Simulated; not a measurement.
# MoSe₂ and WSe₂ side by side

MoSe₂ and WSe₂ in one structure type (P6₃/mmc), both calculated with the LDA functional. They differ in one element alone, Mo and W, which stand in one column of the periodic table. Each panel has its zero at its own valence-band top.

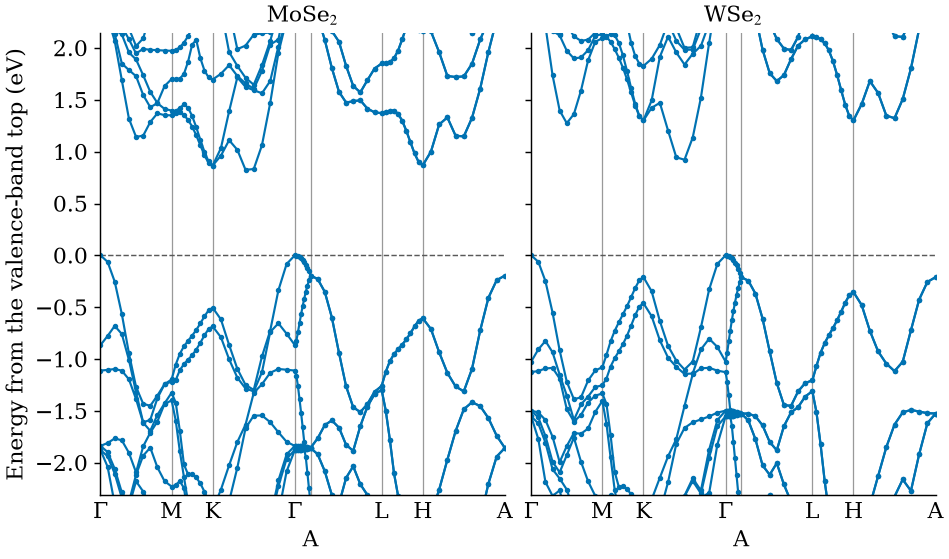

| compound | a (Å) | gap on the path (eV) | kind | valence top | conduction bottom |
| --- | --- | --- | --- | --- | --- |
| MoSe₂ | 3.29 | 0.82 | indirect | Γ | between K and Γ (about 40 % of the way from K) |
| WSe₂ | 3.29 | 0.92 | indirect | Γ | between K and Γ (about 50 % of the way from K) |

From MoSe₂ to WSe₂ the gap rises, from 0.82 to 0.92 eV. Both gaps are indirect on this path. Spin–orbit coupling is left out, which matters most for the heaviest of them.

Wall times of the underlying runs (SCF and bands, LDA, 6 atoms, k-mesh 6×6×2, cutoff 420 eV), all on 1 × NVIDIA H100 80GB HBM3 (shared by up to 6 runs) with 3 threads of AMD EPYC 7R13 (Zen 3), shared host:

| formula | wall time |
| --- | --- |
| MoSe2 | 19 s |
| WSe2 | 12 s |
